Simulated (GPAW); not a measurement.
The S K edge of atom 2 in NaTiS2 (P-3m1), with 3 Ti at 2.50 Å and 3 Na at 2.83 Å (distorted trigonal prismatic, site symmetry 3m), was computed in 2 ways: excited-electron core hole (neutral cell) and no core hole. Program and functional: GPAW, LDA, Gaussian full width 0.9 eV up to 4 eV, rising linearly to 3.5 eV at 25 eV; cells of 4 and 16 atoms (the run without a hole in the smaller).

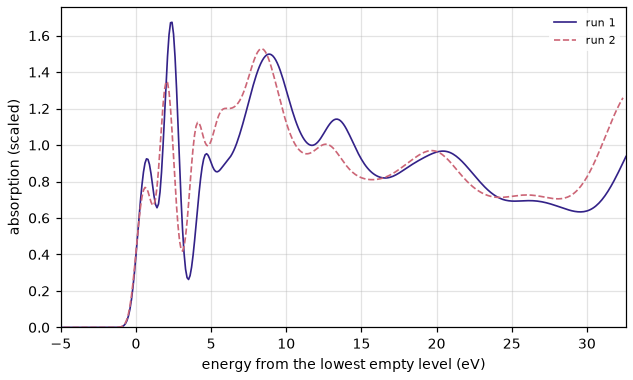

Each run is counted from its own lowest empty level or Fermi level and scaled to a mean of 1 over its first 20 eV.

Question: Which run is which?

Run 1: no core hole (area from −2 to 6 eV 5.2, main maxima 0.7 eV (0.92), 2.4 eV (1.67), 8.9 eV (1.50), 13.3 eV (1.14) and 20.4 eV (0.97)). Run 2: excited-electron core hole (neutral cell) (area from −2 to 6 eV 5.6, main maxima 0.6 eV (0.77), 2.0 eV (1.35), 4.1 eV (1.12), 8.4 eV (1.53) and 12.6 eV (1.00)). With each curve scaled to its own mean, the area from −2 to 6 eV with the hole is 5.6 against 5.2, and the centre of weight from −1 to 20 eV moves by -0.2 eV (first and strongest maxima below 20 eV: 0.7 eV (0.92), 2.4 eV (1.67), 8.9 eV (1.50) and 13.3 eV (1.14) without the hole, 0.6 eV (0.77), 2.0 eV (1.35), 4.1 eV (1.12) and 8.4 eV (1.53) with it); the shape changes all the same, by 18 % r.m.s.

What the underlying runs cost (GPAW, LDA, NaTiS2, cutoff 500 eV), all on 4 MPI ranks of Arm Neoverse V2, shared host:

| run | atoms | k-mesh | spectrum's k-mesh | empty bands | core hole | wall time |
| --- | --- | --- | --- | --- | --- | --- |
| SCF | 4 | 8×8×4 | – | – | – | 21 s |
| core-level spectrum | 4 | 11×11×5 | 10×10×5 | 52 | – | 2.1 min |
| core-level spectrum | 16 | 4×4×4 | 5×5×5 | 198 | XCH | 20 min |

[Hosts, paths, dates, database ids (printed as entryN), source tags and the programs' standing remarks are cut or masked in the printed files.]

[Lists of maxima count a maximum above −3 eV only where it reaches 4 % of the highest in the window and stands out from its surroundings by 2 % of it (1.5 % where it reaches 55 %); shoulders and weaker maxima are passed over, and of the rest the first, up to two pre-edge ones and the few strongest are named.]
